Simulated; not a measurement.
# Run report: BN, single-point calculation

- system: BN (2 atoms in the cell)
- method: DFT, HSE06, plane waves, PAW, no spin polarisation (unnamed code)

The structure derives from an entry of the Crystallography Open Database. The geometry comes from this level: r2SCAN.

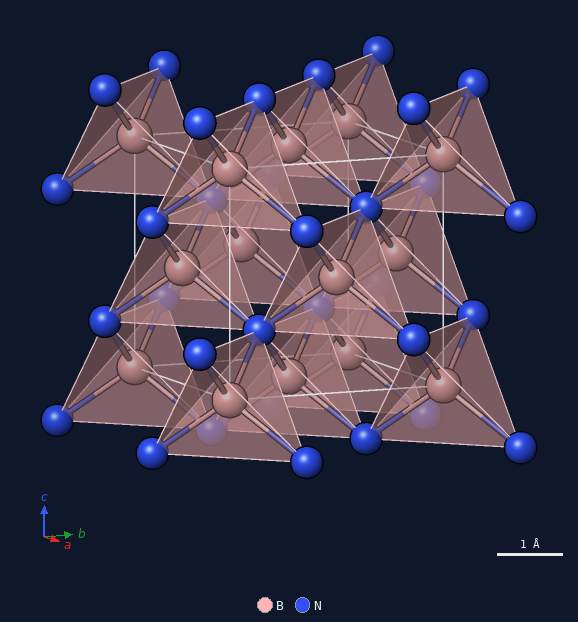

*The structure as given in the input (polyhedral view of the cell 4 times as large as that of the calculation, set on its symmetry axes, seen slightly off an axis; polyhedra are completed across the faces of the cell). An atom can appear more than once, as a periodic image.*

The input
```yaml
crystal:
  lattice:
    - [0.0, 1.8048245542, 1.8048245542]
    - [1.8048245542, 0.0, 1.8048245542]
    - [1.8048245542, 1.8048245542, 0.0]
  atoms:
    - { symbol: B, position: [0.0, 0.0, 0.0] }
    - { symbol: "N", position: [0.25, 0.25, 0.25] }
kpoints:
  mp_grid: { grid: [6, 6, 6] }
  band_path:
    path:
      - [0.0, 0.0, 0.0]
      - [-0.5, -0.5, 0.0]
      - [-0.375, -0.375, 0.25]
      - [-0.375, 0.0, 0.375]
      - [0.0, 0.0, 0.5]
      - [-0.5, -0.25, 0.25]
      - [0.0, 0.5, 0.5]
    npoints: 1
hamiltonian:
  xc: hse06
scf:
  occupations: { method: fixed }
  n_extra_bands: 4
output:
  forces: true
  stress: true
  eigenvalues: true
  write_density: true
  write_potential: true
  elf: true
  volumetric_format: npy
```

Hardware: 4 threads of Arm Neoverse V2, 24 GiB of memory available, shared host.

Command:
```bash
dft run input.yaml --threads 4 --pin off --max-ram 3686MiB --backend cpu --events-out ev --progress --plain --runs-dir out
```

Log
```
Warning: output.stress: scf.convergence.dr2_threshold = 1e-7 eV (the SCF's general default) is looser than the 2e-10 eV advised for a printed stress (1e-10 eV for each atom of the cell: 2). What an SCF threshold leaves in a stress goes as its square root, and in the free energy as the threshold itself, and one threshold admits the most on a small cell: of the crystals measured, under no hybrid functional and no lock of the moments, on runs that ended without the residual-converged pass, on stresses that held no estimate of that error, the worst erred by over 100 MPa in a component at 1e-7 eV an atom and by under 5 at 1e-10. Set scf.convergence.dr2_threshold to 2e-10 eV or tighter. The threshold is an SCF's pass mark: one that does not reach it within its budget of iterations ends unconverged, or closes short of it on a stop that the run arms, and scf.convergence.dr2_threshold's page says what that costs each kind of run
Warning: output.stress: scf.exx.energy_threshold = 1e-6 eV is looser than the 2e-8 eV advised for a stress under a hybrid functional (1e-8 eV for each atom of the cell: 2). Every SCF of the exchange loop can meet its threshold on dr2 while the loop round them stops early: no threshold on dr2 bounds what that leaves in the stress. Set scf.exx.energy_threshold to 2e-8 eV or tighter. The threshold is the loop's pass mark: a loop that does not reach it within its budget of cycles ends unconverged, and scf.exx.energy_threshold's page has the law
scf.n_extra_bands = 4 over 4 filled bands (N_el = 8.0): the run solves 8 bands
Engine: dft, aarch64-unknown-linux-gnu
Pseudopotentials: kind: paw
Pseudopotential: B, paw, valence charge 3, recommended cutoff 420 eV (normal), B.paw
Pseudopotential: N, paw, valence charge 5, recommended cutoff 420 eV (normal), N.paw
Functional definition: HSE06
  parameter a = 0.25
  parameter omega = 0.11/bohr
  exchange = pbe_x - a*pbe_x_sr(omega) + a*exact_x_sr(omega)
  correlation = pbe_c
davidson cushion auto → on  (no smearing: the cushion is to keep the highest requested band from converging to the state above it; pin scf.eigensolver.cushion to override)
Crystal: 2 atoms, lattice volume = 11.758 Å³
Basis set: ecut = 420 eV, 259 PW (Γ), exchange–correlation on 36×36×36 points (8 copies of the dense FFT grid, shifted against one another)
Bands: 8, of which v1, the nominal top of the filled ones, is band 4 counted from 1 (3 counted from 0)
Symmetry: 24 space group operations
Space group: F-43m (ITA 216), of the structure as read, at distance tolerance 2.3e-5 Å
k-points: 16 of 216 (time reversal used)
Non-local potential: B, projectors of the file, l = 0: 2, l = 1: 2, l = 2: 1
Non-local potential: N, projectors of the file, l = 0: 2, l = 1: 2, l = 2: 1
PAW form: soft (Blöchl's): semilocal exchange-correlation on the pseudo side does not see the compensation charge
PAW frozen core: B, regenerated for the run's functional, and the local potential with it (the file was generated under x = pbe(κ = 0.804, μ = 0.2195149727645171), c = pbe(β = 0.06672455060314922))
PAW frozen core: N, regenerated for the run's functional, and the local potential with it (the file was generated under x = pbe(κ = 0.804, μ = 0.2195149727645171), c = pbe(β = 0.06672455060314922))
PAW one-centre angular grid: B, 110 points (default); XC on 64 Gauss nodes
PAW one-centre angular grid: N, 110 points (default); XC on 64 Gauss nodes
Initial density: superposition of atomic densities (neutral atoms: chi_scale 0, normalization atom), corrected by the library's trained network
Initial wavefunctions: pseudopotential atomic-orbital guess
Functional: x = pbe(κ = 0.804, μ = 0.2195149727645171), c = pbe(β = 0.06672455060314922), warm-up for x = pbe(κ = 0.804, μ = 0.2195149727645171) + 0.25 (exact − pbe) at short range (hse, ω = 0.20786987370883472 Å⁻¹), c = pbe(β = 0.06672455060314922); HSE06 as pw.x's `hse` composes it (authors' and Libxc's form: `xc: wpbeh`)
SCF iter   1: F=—  HF=-542.269996 eV  |F-HF|=—  |Δ(HF+E_count)|=         —  Δρ=1.64e-3  dr2=1.64e-4  ethr=1.77e-3  ⟨swp⟩=2.0  Hψ=932  notcnv=0
preconditioner: auto → none  [insulator: Δε(μ)=4.475 eV  Ē_g=20.084 eV  n_scr=0 (ndim 8)  ℏωp=30.6 eV  f_vac=0.000]
SCF iter   2: F=-542.270212 eV  HF=-542.270153 eV  |F-HF|=5.91e-5  |Δ(HF+E_count)|=   1.57e-4  Δρ=8.66e-4  dr2=2.43e-5  ethr=2.05e-6  ⟨swp⟩=2.9  Hψ=349  notcnv=0
SCF 1 stopped early in 2 iterations: F = -542.270212 eV  dr2 = 2.43e-5
  greatest PAW one-centre occupation: 0.787 electrons in one spin orbital (limit 2), on the N atom at site 1 (counted from 0), in its partial waves of l = 0
Initial density: handed on by an earlier stage of this run
Initial wavefunctions: those handed on with the density
Functional: x = pbe(κ = 0.804, μ = 0.2195149727645171) + 0.25 (exact − pbe) at short range (hse, ω = 0.20786987370883472 Å⁻¹), c = pbe(β = 0.06672455060314922); HSE06 as pw.x's `hse` composes it (authors' and Libxc's form: `xc: wpbeh`)
Exchange kernel: α = 0.2500, screened, ω = 0.2079 Å⁻¹, Wigner–Seitz truncation, v(0) = 1019.9602 eV·Å³, q-mesh 6×6×6, nearest image of the exchange supercell L = 15.31 Å, pair-density grid 12×12×12, without the augmentation charges, whose exchange is taken in its separable form by FFT convolution over the k-point mesh (sized by the pseudopotential files, 15×15×15 at the most), smooth part of the exact exchange by density-matrix convolution
Frozen-core exchange: fock
SCF iter   1: F=—  HF=-542.450234 eV  |F-HF|=—  |Δ(HF+E_count)|=         —  Δρ=9.38e-3  dr2=4.90e-3  ethr=3.04e-6  ⟨swp⟩=5.1  Hψ=637  notcnv=0
preconditioner: auto → none  [insulator: Δε(μ)=5.754 eV  Ē_g=22.730 eV  n_scr=0 (ndim 8)  ℏωp=30.6 eV  f_vac=0.000]
SCF iter   2: F=—  HF=-542.448338 eV  |F-HF|=—  |Δ(HF+E_count)|=   1.90e-3  Δρ=4.29e-3  dr2=8.80e-4  ethr=3.04e-6  ⟨swp⟩=3.0  Hψ=447  notcnv=0
SCF iter   3: F=—  HF=-542.450031 eV  |F-HF|=—  |Δ(HF+E_count)|=   1.69e-3  Δρ=1.41e-3  dr2=1.98e-4  ethr=3.04e-6  ⟨swp⟩=3.0  Hψ=400  notcnv=0
SCF iter   4: F=—  HF=-542.449972 eV  |F-HF|=—  |Δ(HF+E_count)|=   5.87e-5  Δρ=5.19e-4  dr2=3.03e-5  ethr=2.40e-6  ⟨swp⟩=2.9  Hψ=348  notcnv=0
iter 5 solved again at ethr=5.50e-9 eV; its pass at ethr=3.06e-7 eV (dr2=4.40e-7 eV) is discarded
SCF iter   5: F=-542.449963 eV  HF=-542.449963 eV  |F-HF|=2.40e-7  |Δ(HF+E_count)|=   8.69e-6  Δρ=8.48e-5  dr2=1.90e-6  ethr=5.50e-9  ⟨swp⟩=2.6  Hψ=654  notcnv=0
SCF 2 stopped early in 5 iterations: F = -542.449963 eV  dr2 = 1.90e-6
  greatest PAW one-centre occupation: 0.790 electrons in one spin orbital (limit 2), on the N atom at site 1 (counted from 0), in its partial waves of l = 0
hybrid outer 1: dexx = +2.094e-3 eV, tail = 8.80e-6 eV
Exchange kernel: α = 0.2500, screened, ω = 0.2079 Å⁻¹, Wigner–Seitz truncation, v(0) = 1019.9602 eV·Å³, q-mesh 6×6×6, nearest image of the exchange supercell L = 15.31 Å, pair-density grid 12×12×12, without the augmentation charges, whose exchange is taken in its separable form by FFT convolution over the k-point mesh (sized by the pseudopotential files, 15×15×15 at the most), smooth part of the exact exchange by density-matrix convolution
Frozen-core exchange: fock
SCF iter   1: F=—  HF=-542.450002 eV  |F-HF|=—  |Δ(HF+E_count)|=         —  Δρ=8.55e-5  dr2=7.07e-7  ethr=5.50e-7  ⟨swp⟩=2.2  Hψ=323  notcnv=0
preconditioner: auto → none  [insulator: Δε(μ)=5.796 eV  Ē_g=22.725 eV  n_scr=0 (ndim 8)  ℏωp=30.6 eV  f_vac=0.000]
SCF iter   2: F=—  HF=-542.450002 eV  |F-HF|=—  |Δ(HF+E_count)|=   1.76e-7  Δρ=1.23e-5  dr2=3.24e-8  ethr=7.75e-9  ⟨swp⟩=2.9  Hψ=351  notcnv=0
SCF iter   3: F=—  HF=-542.450002 eV  |F-HF|=—  |Δ(HF+E_count)|=   1.49e-7  Δρ=1.58e-5  dr2=2.64e-8  ethr=6.40e-11  ⟨swp⟩=3.4  Hψ=457  notcnv=0
SCF iter   4: F=-542.450002 eV  HF=-542.450002 eV  |F-HF|=3.46e-11  |Δ(HF+E_count)|=   8.67e-9  Δρ=1.31e-6  dr2=2.16e-10  ethr=6.40e-11  ⟨swp⟩=3.0  Hψ=423  notcnv=0
SCF 3 converged in 4 iterations: F = -542.450002 eV  dr2 = 2.16e-10
  Residual-converged pass: ⟨swp⟩=2.0  Hψ=256  notcnv=0  max |occ|·‖R‖ = 2.4e-6 eV (tolerance 2.4e-6 eV)  dr2=2.17e-10  dr2_onsite=9.98e-12  max |Δocc| = 0.0e0
```

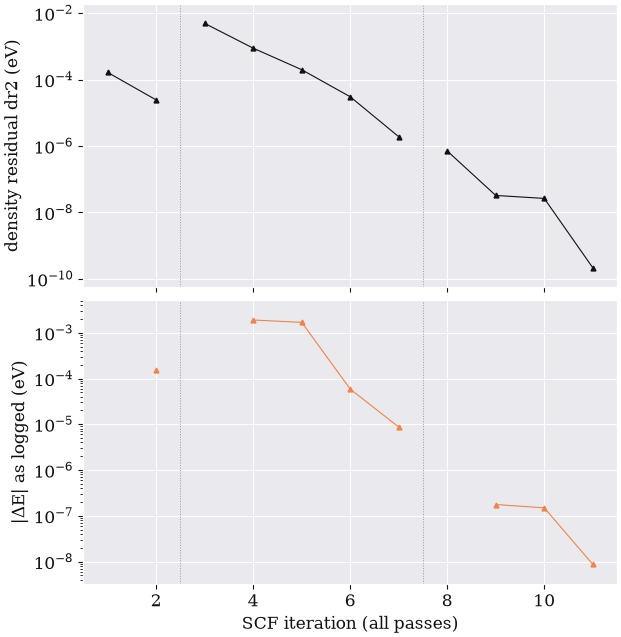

*Convergence of the self-consistent field: density residual dr2 and size of the energy change against the SCF iteration. The run starts with a semilocal functional; after that each stretch between dotted lines is one SCF of the hybrid functional between two exact rebuilds of the exchange operator by the outer loop. Early passes are stopped at a loose threshold.*

The passes take 2, 5 and 4 iterations.

```
hybrid outer 2: dexx = +1.683e-7 eV, tail = 2.04e-9 eV, Δε = 1.79e-3 eV (about 3.26e-5 eV left of the loop's levels)
NSCF: frozen V_eff on 7 k-points
hybrid SCF converged: 2 outer / 9 inner (+2 warm-up), last move |dexx| = 1.68e-7 eV, tail = 2.04e-9 eV
Stability not checked: this state was not tested for a lower state beside it, because the functional holds exact exchange (a hybrid, or Hartree-Fock), whose exchange loop this test does not read (fock_operator; see scf.lower_state_search)
Free energy (F): -542.450002 eV
Frozen-core exchange: fock
Harris-Foulkes:  -542.450002 eV  (|F-HF|=3.46e-11)
Internal energy: -542.450002 eV  (E = F + TS)
E sigma→0 (E₀):  -542.450002 eV
Fermi energy:    10.387649 eV
--- Per-component energies (eV) ---
  E_band       = 14.176526
  E_kinetic    = 185.881655
  E_local      = -173.805960  (includes V_loc(G=0)·N_el)
  E_nonlocal   = 55.534792
  E_hartree    = 48.982101
  E_xc         = -75.723329
  E_vxc        = -93.250650  (∫ρ·V_xc dr)
  E_exx        = -19.578276  (= α·E_x^exact, valence–valence)
  E_paw        = -204.790471  (= ΣΔE_a)
  E_vpaw       = -18.991065  (= ΣTr[D̂ρ^β])
  E_aug_tail   = 0.000103  (compensation charges beyond the density's cutoff)
  E_ewald      = -358.915914
  E_core_change = -0.034703  (= ΣΔE_core)
  E_smearing   = -0.000000  (= −TS)
  E_closure    = -0.000000  (closes the sum)
  Σ components = -542.450002   (vs F -542.450002, Δ=0.00e0)
--- Forces (eV/Å), atoms counted from 1 ---
  atom   1  B      0.00000000    -0.00000000     0.00000000
  atom   2  N     -0.00000000    -0.00000000     0.00000000
  max |Σ_I F_I| component: 5.55e-16 eV/Å
--- Stress (GPa, compression-positive) ---
       -4.365963       0.000000       0.000000
        0.000000      -4.365963       0.000000
       -0.000000       0.000000      -4.365963
  P = ⅓ Tr σ = -4.3660 GPa (-43.660 kbar)
--- Band table (eV; the first three rows and the last of 16) ---
  k-point 0: bands = ["-11.7612", "10.3876", "10.3876", "10.3876", "20.9796", "20.9796", "20.9796", "22.5741"]
  k-point 1: bands = ["-11.0368", "7.1213", "9.7227", "9.7227", "21.4820", "21.9613", "21.9613", "24.6532"]
  k-point 2: bands = ["-9.0243", "1.7962", "8.6946", "8.6946", "22.0515", "22.9190", "22.9190", "27.0966"]
  k-point 15: bands = ["-5.4901", "1.3953", "3.6439", "3.7576", "19.7036", "24.1712", "27.7404", "29.5553"]
```

File bands.tsv
```
# k_distance	band_0	band_1	band_2	band_3	band_4	band_5	band_6	band_7
# fermi_ev = 10.387649
# lock_threshold_ev = 1e-6
# [0, 0, 0] at k_distance = 0.000000
# [-0.5, -0.5, 0] at k_distance = 1.740664
# [-0.375, -0.375, 0.25] at k_distance = 2.356081
# [-0.375, 0, 0.375] at k_distance = 3.422016
# [0, 0, 0.5] at k_distance = 4.487950
# [-0.5, -0.25, 0.25] at k_distance = 5.718785
# [0, 0.5, 0.5] at k_distance = 7.664907
# levels_relative_to = fermi_ev
# free_energy_ev = -542.450002
# largest_residual_norms_ev = 7.661e-4 2.303e-4 3.239e-4 1.645e-4 6.086e-4 3.852e-4 3.891e-4 6.860e-4
0.000000	-22.148867	-0.000000	0.000000	0.000000	10.591939	10.591939	10.591939	12.186442
1.740664	-16.114617	-9.790866	-5.333074	-5.333074	5.795371	10.776497	20.535332	20.535332
2.356081	-16.033744	-8.929388	-8.296700	-4.431396	8.388012	14.756570	18.208082	19.111169
3.422016	-16.033744	-8.929388	-8.296700	-4.431396	8.388012	14.756570	18.208082	19.111169
4.487950	-17.603356	-11.665008	-2.111512	-2.111512	11.903072	12.554433	12.554433	17.414417
5.718785	-15.791762	-8.353469	-7.566120	-7.006419	11.258951	15.420710	16.316473	16.924286
7.664907	-16.114617	-9.790866	-5.333074	-5.333074	5.795371	10.776497	20.535332	20.535332
```

File rho_z.tsv
```
# z_ang	rho[e/angstrom^3]
# format = dft-planar-average/11
# lattice	0.000000000	1.804824554	1.804824554
# lattice	1.804824554	0.000000000	1.804824554
# lattice	1.804824554	1.804824554	0.000000000
# sites	2
# site	5	0.000000000	0.000000000	0.000000000
# site	7	0.902412277	0.902412277	0.902412277
0.000000	7.293270e-1
0.141800	9.013161e-1
0.283601	1.052305e0
0.425401	1.137837e0
0.567202	1.138804e0
0.709002	1.070584e0
0.850802	9.602768e-1
0.992603	8.235988e-1
1.134403	6.742919e-1
1.276204	5.369475e-1
1.418004	4.321882e-1
1.559804	3.641080e-1
1.701605	3.291420e-1
1.843405	3.233110e-1
1.985206	3.429753e-1
2.127006	3.882667e-1
2.268807	4.641593e-1
2.410607	5.774999e-1
```

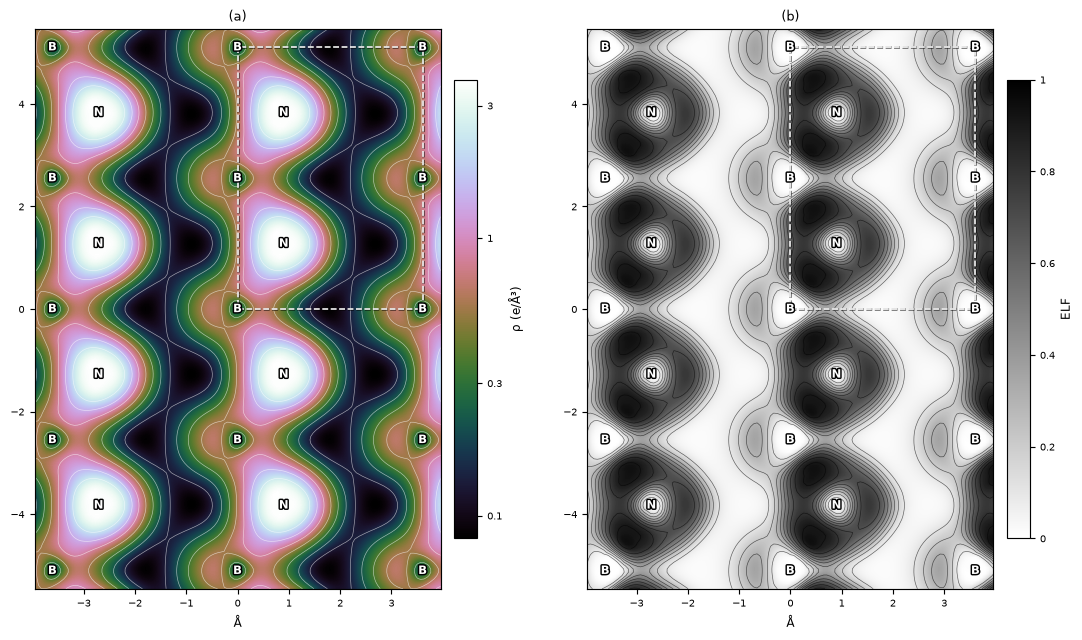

*(a) valence electron density; (b) ELF on the (110) plane of the conventional cell.*

Atoms in the plane: B and N. Away from the nuclei the density in this plane falls to 0.08 e/Å³ at its lowest. In a PAW calculation such maps are meaningful between the atoms, not at the nuclei.

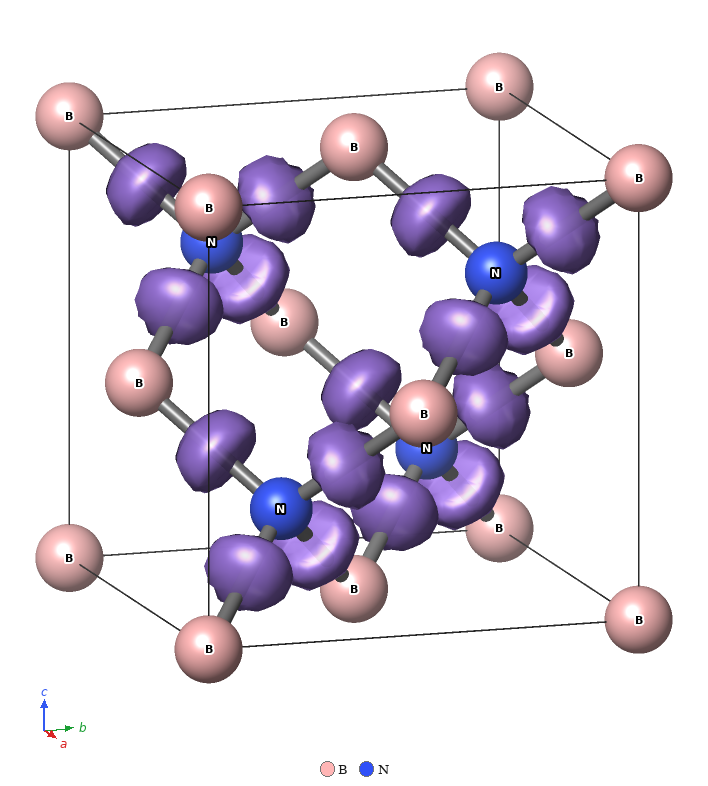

*Isosurface of the ELF at 0.85 (purple), seen slightly off an axis. Core shells and regions of very low density are left out. Sticks mark near contacts. The outline is the cell set on symmetry axes.*

Values along the shortest contacts: B–N (1.56 Å): the ELF peaks at about 0.95 between the atoms, which marks a polar covalent bond.

Key numbers

| quantity | value |
| --- | --- |
| outcome | converged |
| space group (tolerance 0.01 Å) | F-43m (216) |
| electrons treated | 8 |
| free energy | −542.4500 eV |
| Fermi energy | 10.388 eV |
| gap on the k-point mesh | 5.80 eV |
| pressure | −4.37 GPa |
| largest force (length of the vector) | under 0.001 eV/Å |
| wall time | 4 s (CPU time 13 s) |
| peak memory | 0.43 GiB |

Remarks

The program warns: the exchange loop's threshold is looser than advised for the stress; the SCF threshold is looser than advised for the printed stress.
